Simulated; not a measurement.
The input:

```
crystal:
  lattice:
    - [0.0, 3.3984634289, 3.3984634289]
    - [3.3984634289, 0.0, 3.3984634289]
    - [3.3984634289, 3.3984634289, 0.0]
  atoms:
    - { symbol: Si, position: [0.6243290844, 0.6243290844, 0.1270127468] }
    - { symbol: Si, position: [0.6243290844, 0.1270127468, 0.6243290844] }
    - { symbol: Si, position: [0.1270127468, 0.6243290844, 0.6243290844] }
    - { symbol: Si, position: [0.6243290844, 0.6243290844, 0.6243290844] }
    - { symbol: B, position: [0.25, 0.25, 0.25] }
    - { symbol: W, position: [0.0, 0.0, 0.0] }
basis:
  ecutwfc: 420
kpoints:
  mp_grid: { grid: [10, 10, 10] }
  band_path:
    path:
      - [[0.0, 0.0, 0.0], [-0.5, -0.5, 0.0], [-0.375, -0.375, 0.25]]
      - [[-0.375, 0.0, 0.375], [0.0, 0.0, 0.0], [0.0, 0.0, 0.5], [-0.5, -0.25, 0.25], [-0.5, -0.5, 0.0]]
    npoints: 14
hamiltonian:
  xc: pbe
scf:
  occupations: { method: gaussian, width: 0.1 }
  n_extra_bands: 15
output:
  forces: true
  stress: true
  eigenvalues: true
  populations: true
  dos: { projected: true, de: 0.02, nscf_kmesh: { grid: [12, 12, 12] } }
  bader: true
  write_density: true
  write_potential: true
  elf: true
  volumetric_format: npy
```

Run as:
```bash
dft run input.yaml --threads 1 --pin off --max-ram 2560MiB --backend cpu --events-out ev --progress --plain --runs-dir out
```

What does the calculation give for the electronic structure? The path is Γ–X–U|K–Γ–L–W–X.

A metal: 3 bands cross the Fermi level along this path. Bands cross the Fermi level on every line of the path. At Γ the nearest levels lie 0.68 eV below and 1.60 eV above the Fermi level. The density of states at the Fermi level is about 2.3 per eV and cell (mean within 0.25 eV), or 0.39 per atom.

The structure is an invented one, so it need not be a known or stable phase. Spin-orbit coupling is left out, which matters for W.

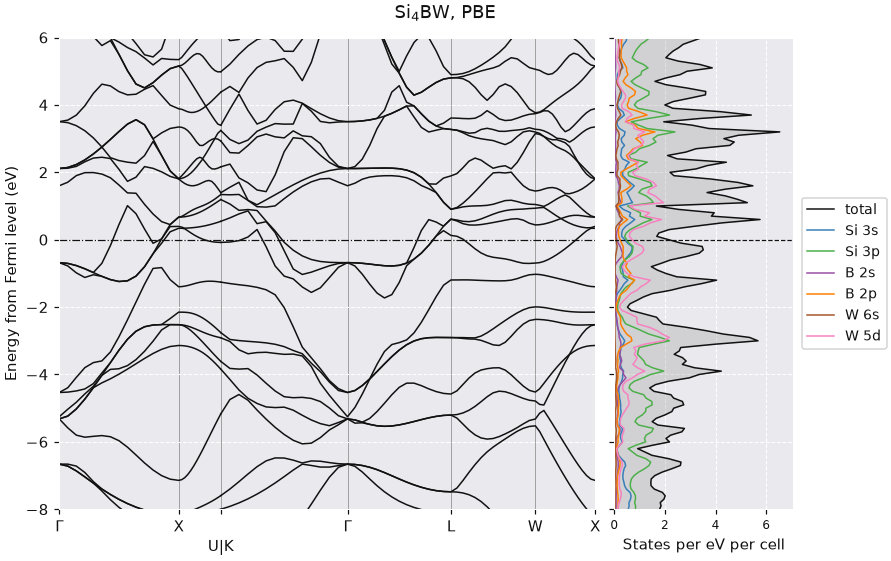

Band structure and density of states. Energies are counted from the Fermi level. The partial curves are projected on Löwdin-orthogonalised atomic shells.

Timing: the PBE single point behind this (6 atoms in its input) took 1.8 min on one thread of AMD EPYC (Zen 3), with a peak memory of 0.46 GiB. The host was shared, and the program was a development build.
